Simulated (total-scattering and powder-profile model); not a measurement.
# LiFeF₃: the same G(r) from short and from long data

LiFeF₃ (space group Pccn, No. 56), with a = 4.991 Å, b = 8.720 Å and c = 10.590 Å (computed by DFT). G(r) was computed from the structure for neutrons, with the data cut at Q = 12, 16 and 30 Å⁻¹.

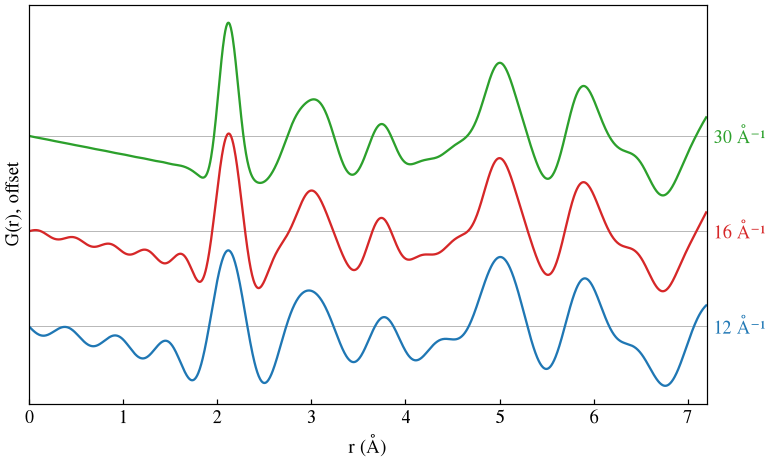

Two distances can be told apart only if they differ by about π/Q_max, which is 0.26 Å at 12 Å⁻¹ and 0.10 Å at 30 Å⁻¹. Thermal motion sets another limit: the pairs at the first distance alone give a peak about 0.23 Å wide, however far the data go. The cut also leaves ripples around every peak, with a period of about 2π/Q_max, 0.52 Å in the lowest curve. They are no distances, though they look like small peaks. Whether LiFeF₃ takes this structure at room conditions isn't tested here.
